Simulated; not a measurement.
# Charge state +1 of V_P in BP (F-43m)

How does the lattice of BP (F-43m) respond to V_P at charge +1, and which states lie at the filling edge? The model is a cell of 36 host atoms with 1 P taken out.

Method: plane-wave PAW DFT, r2SCAN; relaxation and single points of a defect supercell at fixed charge in a uniform background.

## Step 1: Starting point

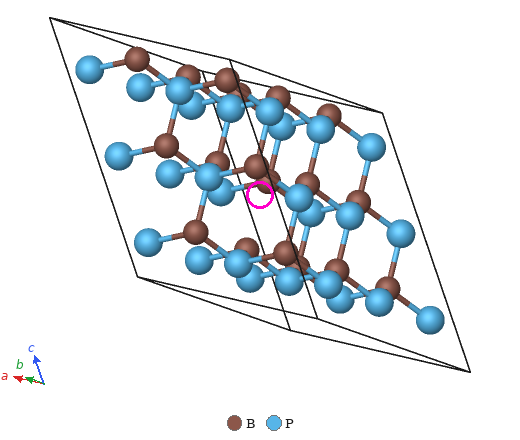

The cell as given, from a free direction (boron brown, phosphorus blue). A ring marks the centre wherever it is empty. Some periodic images of atoms are drawn too.

The cell holds 35 atoms: 18 B and 17 P. Its edges and angles: a = 6.415 Å, b = 9.623 Å, c = 9.623 Å, α = 60.0°, β = 60.0°, γ = 60.0°. It derives from BP (space group F-43m). Nearest the centre at fractional (0.375, 0.583, 0.583): B34 at 1.96 Å, B16 at 1.96 Å, B32 at 1.96 Å, B28 at 1.96 Å, P15 at 3.21 Å, P21 at 3.21 Å, P11 at 3.21 Å, P6 at 3.21 Å. The cell carries charge +1.

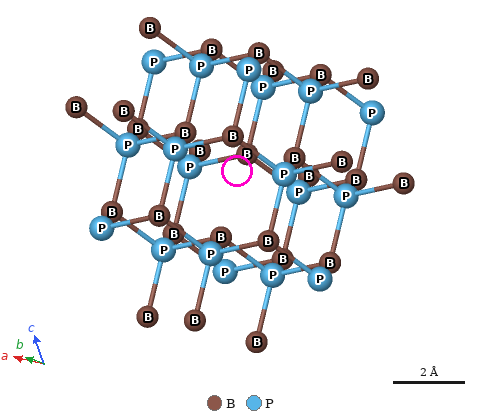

The atoms within 5 Å of the centre. A ring marks the centre wherever it is empty.

Known beforehand: the electronic dielectric constant, 9.31, and the static one, 9.42, computed on the host (DFPT, PBEsol, on the r2SCAN cell), and a cell off the functional's own equilibrium shifts the ionic part.

The cell's shortest repeat is 6.4 Å.

## Step 2: Relaxation, r2SCAN

Each atom starts 0.05 Å or so off its site in a random direction: a symmetric start keeps its symmetry, and would miss off-centre moves and Jahn–Teller distortions. Forces are taken at one point at (¼, ¼, ¼). The cell holds 1 electron fewer than the neutral one, with a uniform background that keeps it neutral on the whole.

Input file qp1.relax/input.yaml:

```yaml
crystal:
  lattice:
    - [0.0, 4.53637082, 4.53637082]
    - [6.80455623, 0.0, 6.80455623]
    - [6.80455623, 6.80455623, 0.0]
  atoms:
    - { symbol: B, position: [0.0, 0.0, 0.0] }
    - { symbol: P, position: [0.375, 0.25, 0.25] }
    - { symbol: B, position: [0.0, 0.0, 0.33333333] }
    - { symbol: P, position: [0.375, 0.25, 0.58333333] }
    - { symbol: B, position: [0.0, 0.0, 0.66666667] }
    - { symbol: P, position: [0.375, 0.25, 0.91666667] }
    - { symbol: B, position: [0.0, 0.33333333, 0.0] }
    - { symbol: P, position: [0.375, 0.58333333, 0.25] }
    - { symbol: B, position: [0.0, 0.33333333, 0.33333333] }
    - { symbol: B, position: [0.0, 0.33333333, 0.66666667] }
    - { symbol: P, position: [0.375, 0.58333333, 0.91666667] }
    - { symbol: B, position: [0.0, 0.66666667, 0.0] }
    - { symbol: P, position: [0.375, 0.91666667, 0.25] }
    - { symbol: B, position: [0.0, 0.66666667, 0.33333333] }
    - { symbol: P, position: [0.375, 0.91666667, 0.58333333] }
    - { symbol: B, position: [0.0, 0.66666667, 0.66666667] }
    - { symbol: P, position: [0.375, 0.91666667, 0.91666667] }
    - { symbol: B, position: [0.5, 0.0, 0.0] }
    - { symbol: P, position: [0.875, 0.25, 0.25] }
    - { symbol: B, position: [0.5, 0.0, 0.33333333] }
    - { symbol: P, position: [0.875, 0.25, 0.58333333] }
    - { symbol: B, position: [0.5, 0.0, 0.66666667] }
    - { symbol: P, position: [0.875, 0.25, 0.91666667] }
    - { symbol: B, position: [0.5, 0.33333333, 0.0] }
    - { symbol: P, position: [0.875, 0.58333333, 0.25] }
    - { symbol: B, position: [0.5, 0.33333333, 0.33333333] }
    - { symbol: P, position: [0.875, 0.58333333, 0.58333333] }
    - { symbol: B, position: [0.5, 0.33333333, 0.66666667] }
    - { symbol: P, position: [0.875, 0.58333333, 0.91666667] }
    - { symbol: B, position: [0.5, 0.66666667, 0.0] }
    - { symbol: P, position: [0.875, 0.91666667, 0.25] }
    - { symbol: B, position: [0.5, 0.66666667, 0.33333333] }
    - { symbol: P, position: [0.875, 0.91666667, 0.58333333] }
    - { symbol: B, position: [0.5, 0.66666667, 0.66666667] }
    - { symbol: P, position: [0.875, 0.91666667, 0.91666667] }
  host:
    repeats: [2, 3, 3]
    atoms:
      - { symbol: B, position: [0.0, 0.0, 0.0] }
      - { symbol: P, position: [0.75, 0.75, 0.75] }
total_charge: 1
basis:
  ecutwfc: 500
  xc_grid: 2
hamiltonian:
  xc: r2scan
  pseudopotentials: { kind: paw, paw: { folder: soft_1 } }
kpoints:
  mp_grid: { grid: [1, 1, 1], shift: [0.25, 0.25, 0.25] }
scf:
  occupations: { method: fixed }
  max_iter: 80
output:
  forces: true
  charged_corrections:
    epsilon: 9.31
    static_epsilon: 9.42
    defect_position: [0.375, 0.583333, 0.583333]
relax:
  f_tol: 0.02
  max_steps: 80
  random_displacement: { amplitude: 0.05, seed: 7986 }
checkpoint:
  write: "../qp1.relax.run"
  compress: false
  write_wavefunctions: true
  write_every: 100000
```

Launch:

```console
$ dft run input.yaml --threads 4 --pin off --max-ram 7536MiB --backend cpu --events-out ev --progress --plain --runs-dir out
```

Numbers of over 12 decimals in the logs are rounded to 6 here.

Output:

```text
[... repeated set-up lines and file paths are left out, and long positions are rounded to six places ...]
Engine: dft, x86_64-unknown-linux-gnu
Pseudopotentials: kind: paw
Pseudopotential: B, paw, valence charge 3, recommended cutoff 500 eV (meta_gga), soft_1/B.paw
Pseudopotential: P, paw, valence charge 5, recommended cutoff 500 eV (meta_gga), soft_1/P.paw
Functional definition: r2SCAN
  parameter k0 = 0.174
  parameter k1 = 0.065
  parameter a1 = 4.9479
  exchange = r2scan_x(k0 = k0, k1 = k1, a1 = a1)
  correlation = r2scan_c
Crystal: 35 atoms, lattice volume = 420.086 Å³
Basis set: ecut = 500 eV, 10687 PW (Γ), exchange–correlation on 96×144×144 points (8 copies of the dense FFT grid, shifted against one another)
Bands: 104, of which v1, the nominal top of the filled ones, is band 69 counted from 1 (68 counted from 0)
Symmetry: 1 space group operations
k-points: 1
Non-local potential: B, projectors of the file, l = 0: 2, l = 1: 2, l = 2: 1
Non-local potential: P, projectors of the file, l = 0: 2, l = 1: 2, l = 2: 1
PAW form: soft (Blöchl's): semilocal exchange-correlation on the pseudo side does not see the compensation charge
PAW frozen core: B, regenerated for the run's functional (the file was generated under x = pbe(κ = 0.804, μ = 0.219515), c = pbe(β = 0.066725))
PAW frozen core: P, regenerated for the run's functional (the file was generated under x = pbe(κ = 0.804, μ = 0.219515), c = pbe(β = 0.066725))
PAW one-centre angular grid: B, 302 points (default); XC on 223 of its mesh's 2233 points in the sphere
PAW one-centre angular grid: P, 302 points (default); XC on 160 Gauss nodes
Initial density: superposition of atomic densities (chi_scale 0.1, normalization cell, long waves kept (reshape's long-wave potential 0.02 eV rms))
Initial wavefunctions: pseudopotential atomic-orbital guess
Functional: x = r2scan, c = r2scan; τ floored in thin density (d = 2e-4 eV/Å³)
SCF iter   1: F=—  HF=-15749.823744 eV  |F-HF|=—  |Δ(HF+E_count)|=         —  Δρ=8.41e-2  dr2=3.15e1  dr2_τ=3.39e0  ethr=3.10e-3  ⟨swp⟩=5.0  Hψ=400  notcnv=0  defer=32
preconditioner: auto → Resta (q_TF=auto, 2.266 Å⁻¹)  ε∞=4.5  [insulator: Δε(μ)=2.148 eV  Ē_g=11.360 eV  n_scr=82 (ndim 8)  ℏωp=21.3 eV  f_vac=0.000  ε∞_Penn≈4.5]
SCF iter   2: F=—  HF=-15744.089677 eV  |F-HF|=—  |Δ(HF+E_count)|=    5.73e0  Δρ=4.24e-2  dr2=7.15e0  dr2_τ=1.43e-1  ethr=3.10e-3  ⟨swp⟩=3.0  Hψ=184  notcnv=0  defer=32
SCF iter   3: F=—  HF=-15743.364326 eV  |F-HF|=—  |Δ(HF+E_count)|=   7.25e-1  Δρ=7.67e-3  dr2=2.68e-1  dr2_τ=1.21e-2  ethr=3.10e-3  ⟨swp⟩=3.0  Hψ=150  notcnv=0  defer=32
SCF iter   4: F=—  HF=-15743.385348 eV  |F-HF|=—  |Δ(HF+E_count)|=   2.10e-2  Δρ=1.44e-3  dr2=7.30e-3  dr2_τ=3.98e-4  ethr=1.95e-4  ⟨swp⟩=3.0  Hψ=183  notcnv=0  defer=33
SCF iter   5: F=—  HF=-15743.388343 eV  |F-HF|=—  |Δ(HF+E_count)|=   3.00e-3  Δρ=3.06e-4  dr2=8.70e-4  dr2_τ=3.93e-5  ethr=5.29e-6  ⟨swp⟩=4.0  Hψ=194  notcnv=0  defer=33
SCF iter   6: F=—  HF=-15743.388291 eV  |F-HF|=—  |Δ(HF+E_count)|=   5.16e-5  Δρ=7.06e-5  dr2=2.40e-5  dr2_τ=1.07e-6  ethr=6.31e-7  ⟨swp⟩=2.0  Hψ=125  notcnv=0  defer=33
SCF iter   7: F=-15743.388293 eV  HF=-15743.388293 eV  |F-HF|=4.34e-7  |Δ(HF+E_count)|=   1.95e-6  Δρ=1.50e-5  dr2=1.24e-6  dr2_τ=6.83e-8  ethr=7.25e-9  ⟨swp⟩=5.0  Hψ=341  notcnv=0
SCF 1 converged in 7 iterations: F = -15743.388293 eV  dr2 = 1.24e-6
  greatest PAW one-centre occupation: 0.765 electrons in one spin orbital (limit 2), on the P atom at site 14 (counted from 0), in its partial waves of l = 0
relax step   1: F+E_penalty+E_count = -15743.38829277 eV  Δ(F+E_penalty+E_count) = +0.000e0 eV  max|allowed force component| = 1.854e0 eV/Å  Δτ_max = 0.0000 Å  (7 SCF iters, dr2 threshold 1.00e-5 eV, accepted)
[... the SCF cycles and remarks between the steps are left out from here to the last step ...]
relax step   2: F+E_penalty+E_count = -15744.50776329 eV  Δ(F+E_penalty+E_count) = -1.119e0 eV  max|allowed force component| = 1.100e0 eV/Å  Δτ_max = 0.1415 Å  (5 SCF iters, dr2 threshold 1.00e-4 eV, accepted)
relax step   3: F+E_penalty+E_count = -15744.80772475 eV  Δ(F+E_penalty+E_count) = -3.000e-1 eV  max|allowed force component| = 4.053e-1 eV/Å  Δτ_max = 0.1054 Å  (5 SCF iters, dr2 threshold 7.56e-5 eV, accepted)
relax step   4: F+E_penalty+E_count = -15744.80463279 eV  Δ(F+E_penalty+E_count) = +3.092e-3 eV  max|allowed force component| = 4.109e-1 eV/Å  Δτ_max = 0.0832 Å  (5 SCF iters, dr2 threshold 2.23e-5 eV, rejected (line search))
relax step   5: F+E_penalty+E_count = -15744.83950595 eV  Δ(F+E_penalty+E_count) = -3.178e-2 eV  max|allowed force component| = 4.232e-2 eV/Å  Δτ_max = 0.0405 Å  (6 SCF iters, accepted)
SCF iter   1: F=—  HF=-15744.839980 eV  |F-HF|=—  |Δ(HF+E_count)|=         —  Δρ=4.45e-4  dr2=7.59e-4  dr2_τ=2.89e-4  ethr=5.58e-6  ⟨swp⟩=6.0  Hψ=220  notcnv=0  defer=33
SCF iter   2: F=—  HF=-15744.840186 eV  |F-HF|=—  |Δ(HF+E_count)|=   2.05e-4  Δρ=2.40e-4  dr2=1.64e-4  dr2_τ=1.40e-6  ethr=5.50e-7  ⟨swp⟩=2.0  Hψ=132  notcnv=0  defer=33
SCF iter   3: F=—  HF=-15744.840161 eV  |F-HF|=—  |Δ(HF+E_count)|=   2.52e-5  Δρ=3.75e-5  dr2=3.90e-6  dr2_τ=2.31e-7  ethr=1.19e-7  ⟨swp⟩=2.0  Hψ=129  notcnv=0  defer=33
SCF iter   4: F=—  HF=-15744.840187 eV  |F-HF|=—  |Δ(HF+E_count)|=   2.64e-5  Δρ=7.78e-6  dr2=2.64e-7  dr2_τ=1.41e-8  ethr=2.83e-9  ⟨swp⟩=3.0  Hψ=142  notcnv=0  defer=33
SCF iter   5: F=-15744.840187 eV  HF=-15744.840187 eV  |F-HF|=1.18e-8  |Δ(HF+E_count)|=   1.65e-7  Δρ=2.43e-6  dr2=3.24e-8  dr2_τ=1.40e-9  ethr=7.25e-11  ⟨swp⟩=6.0  Hψ=342  notcnv=0
SCF 6 converged in 5 iterations: F = -15744.840187 eV  dr2 = 3.24e-8
relax step   6: F+E_penalty+E_count = -15744.84018712 eV  Δ(F+E_penalty+E_count) = -6.812e-4 eV  max|allowed force component| = 9.671e-3 eV/Å  Δτ_max = 0.0120 Å  (5 SCF iters, accepted)
NSCF: frozen V_eff on 1 k-points
the band table was solved once a step of the walk had ended and its energy, with any forces and stress, was formed, with the checks that follow a solve (688 applications of the Hamiltonian). They found nothing against the state; [...]
iter 1 solved again at ethr=2.35e-11 eV; its pass at ethr=3.10e-3 eV (dr2=3.24e-8 eV) is discarded
SCF iter   1: F=—  HF=-15744.840187 eV  |F-HF|=—  |Δ(HF+E_count)|=         —  Δρ=2.43e-6  dr2=3.24e-8  dr2_τ=1.40e-9  ethr=2.35e-11  ⟨swp⟩=1.0  Hψ=290  notcnv=0
SCF iter   2: F=-15744.840187 eV  HF=-15744.840187 eV  |F-HF|=1.08e-8  |Δ(HF+E_count)|=   1.23e-8  Δρ=1.44e-6  dr2=9.17e-9  dr2_τ=1.59e-10  ethr=2.35e-11  ⟨swp⟩=4.0  Hψ=261  notcnv=0
SCF 7 converged in 2 iterations: F = -15744.840187 eV  dr2 = 9.17e-9
NSCF: frozen V_eff on 1 k-points
the band table was solved once a step of the walk had ended and its energy, with any forces and stress, was formed, with the checks that follow a solve (447 applications of the Hamiltonian). They found nothing against the state; [...]
SCF converged after 2 iterations
Free energy (F): -15744.840187 eV
Harris-Foulkes:  -15744.840187 eV  (|F-HF|=1.08e-8)
Internal energy: -15744.840187 eV  (E = F + TS)
E sigma→0 (E₀):  -15744.840187 eV
Fermi energy:    8.007009 eV
--- Per-component energies (eV) ---
  E_band       = 253.361750
  E_kinetic    = 2070.559626
  E_local      = -1307.684803  (includes V_loc(G=0)·N_el)
  E_nonlocal   = 668.639090
  E_hartree    = 391.999078
  E_xc         = -1741.336972
  E_vxc        = -1871.734524  (∫ρ·V_xc dr)
  E_paw        = -11054.341555  (= ΣΔE_a)
  E_vpaw       = -175.548253  (= ΣTr[D̂ρ^β])
  E_aug_tail   = 0.000005  (compensation charges beyond the density's cutoff)
  E_vtau       = 85.132890  (kinetic-family band-sum trace: ∫τ·v_τ [+ j·A + Jᵃ·Aᵃ] dr)
  E_ewald      = -4770.798378
  E_core_change = -1.876278  (= ΣΔE_core)
  E_smearing   = -0.000000  (= −TS)
  E_closure    = 0.000000  (closes the sum)
  E_deformation_potential = 15.667371  (in the stress; not in F)
  Σ components = -15744.840187   (vs F -15744.840187, Δ=0.00e0)
--- Forces (eV/Å), atoms counted from 1 ---
  atom   1  B     -0.00163953    -0.00338963    -0.00089541
  atom   2  P      0.00815657     0.00166433     0.00350042
  atom   3  B      0.00202132    -0.00442374    -0.00115471
  atom   4  P     -0.00429497     0.00956730     0.00626323
  atom   5  B      0.00127987    -0.00381965     0.00045955
  atom   6  P     -0.00384204    -0.00093481     0.00325868
  atom   7  B      0.00642459     0.00160453     0.00031022
  atom   8  P     -0.00253369     0.00428737     0.00858133
  atom   9  B     -0.00036046    -0.00462233    -0.00095877
  atom  10  B     -0.00011736    -0.00865038    -0.00086668
  atom  11  P     -0.00372740    -0.00261117    -0.00369025
  atom  12  B      0.00315504    -0.00019016     0.00106177
  atom  13  P     -0.00395901     0.00491444     0.00000416
  atom  14  B      0.00077376    -0.00194639    -0.00812191
  atom  15  P     -0.00286967     0.00495347    -0.00164694
  atom  16  B      0.00082416    -0.00459987     0.00170584
  atom  17  P     -0.00231428     0.00456928     0.00069224
  atom  18  B      0.00241608    -0.00093826     0.00241942
  atom  19  P      0.00266308     0.00474009    -0.00154403
  atom  20  B     -0.00048804    -0.00386859    -0.00267526
  atom  21  P     -0.00752825     0.00226945     0.00124352
  atom  22  B      0.00513443    -0.00732425    -0.00019952
  atom  23  P     -0.00118262     0.00327617    -0.00471386
  atom  24  B     -0.00170703    -0.00344545     0.00248585
  atom  25  P     -0.00340878     0.00333970     0.00155927
  atom  26  B     -0.00271931    -0.00503978    -0.00243779
  atom  27  P     -0.00184668    -0.00872550    -0.00657331
  atom  28  B      0.00246234    -0.00483802    -0.00426146
  atom  29  P     -0.00143983     0.00069983    -0.00184990
  atom  30  B      0.00615220     0.00571255    -0.00102049
  atom  31  P      0.00200711     0.00346377     0.00299539
  atom  32  B     -0.00282937    -0.00320453    -0.00333133
  atom  33  P     -0.00163953     0.00352922     0.00277299
  atom  34  B      0.00834853     0.00965264     0.00783917
  atom  35  P     -0.00341853     0.00321423    -0.00405153
  max |Σ_I F_I| component: 2.84e-3 eV/Å
--- Charged-cell corrections in eV (Makov–Payne, q = +1.000 e, ε = 9.420) ---
  F (periodic)     = -15744.840187  (uncorrected; the corrections below are reported, never added to it)
  E_corr1          = +0.286189  (monopole, q²α_M/2εL)
  F Makov-Payne    = -15744.553998  (F + E_corr1; no measured alignment; for a localised charge, not one spread in a band: unchecked)
  no potential alignment in this run, which stands beside a crystal: run the host's input off dft write-host-input, and read the two finished runs by dft place-levels (neither reads a slab, a wire or a sheet, whose cell leaves a vacuum)
--- Band table (eV) ---
  k-point 0: bands = ["-7.2834", "-5.7532", "-5.5394", "-5.4148", [... 96 left out ...] "14.3842", "14.5402", "14.8235", "14.8606"]
--- Relaxed structure (6 steps of the walk, 5 accepted, 0 SCFs on fresh bases) ---
  F+E_penalty+E_count = -15744.84018712 eV   max|allowed force component| = 9.671e-3 eV/Å
  atoms:
    - { symbol: B, position: [0.000172, 0.001090, 0.000291] }
    - { symbol: P, position: [0.376416, 0.250247, 0.249510] }
    - { symbol: B, position: [-0.001150, 0.001626, 0.333062] }
    - { symbol: P, position: [0.376966, 0.253595, 0.581068] }
    - { symbol: B, position: [-0.000200, -0.000405, 0.668138] }
    - { symbol: P, position: [0.372970, 0.253900, 0.916425] }
    - { symbol: B, position: [-0.001153, 0.333836, 0.000820] }
    - { symbol: P, position: [0.376991, 0.581822, 0.252823] }
    - { symbol: B, position: [-0.000559, 0.334336, 0.333585] }
    - { symbol: B, position: [-0.000354, 0.331805, 0.668767] }
    - { symbol: P, position: [0.375266, 0.581195, 0.916897] }
    - { symbol: B, position: [-0.000205, 0.668916, -0.001187] }
    - { symbol: P, position: [0.372953, 0.917191, 0.253144] }
    - { symbol: B, position: [-0.000329, 0.669530, 0.331013] }
    - { symbol: P, position: [0.375237, 0.917702, 0.580394] }
    - { symbol: B, position: [-0.036656, 0.673781, 0.673045] }
    - { symbol: P, position: [0.377219, 0.916562, 0.915762] }
    - { symbol: B, position: [0.501343, 0.000403, -0.000334] }
    - { symbol: P, position: [0.876906, 0.249991, 0.249175] }
    - { symbol: B, position: [0.501116, 0.001610, 0.333142] }
    - { symbol: P, position: [0.875293, 0.251986, 0.581899] }
    - { symbol: B, position: [0.503137, -0.000942, 0.668115] }
    - { symbol: P, position: [0.877208, 0.249273, 0.916119] }
    - { symbol: B, position: [0.501056, 0.333909, 0.000878] }
    - { symbol: P, position: [0.875296, 0.582666, 0.251194] }
    - { symbol: B, position: [0.501781, 0.334182, 0.333436] }
    - { symbol: P, position: [0.885688, 0.578611, 0.577834] }
    - { symbol: B, position: [0.509356, 0.311864, 0.674883] }
    - { symbol: P, position: [0.881037, 0.581331, 0.915351] }
    - { symbol: B, position: [0.503075, 0.668896, -0.001729] }
    - { symbol: P, position: [0.877228, 0.916904, 0.248449] }
    - { symbol: B, position: [0.509291, 0.675648, 0.311157] }
    - { symbol: P, position: [0.881014, 0.916126, 0.580549] }
    - { symbol: B, position: [0.516103, 0.675892, 0.675081] }
    - { symbol: P, position: [0.877804, 0.916601, 0.915781] }
```

It took 18 s on 4 threads of AMD EPYC 7B13 (Zen 3), shared host; peak memory 0.85 GiB; 64 s of CPU time.

(Continued in part 2 of 2.)

[Logs are printed without paths, hosts, clocks, repeated set-up lines and the standing remarks that a program may print on its own settings, such as how far it seeks lower states.]

[Hosts, paths, dates, database ids (printed as entryN), source tags and the programs' standing remarks are cut or masked in the printed files.]

[A defect's name tells the site on which it was built; relaxed atoms can leave that site.]

[For some hosts the program warned that the k-mesh of the response run may be too coarse for force constants and the static dielectric constant; such warnings are not shown here.]
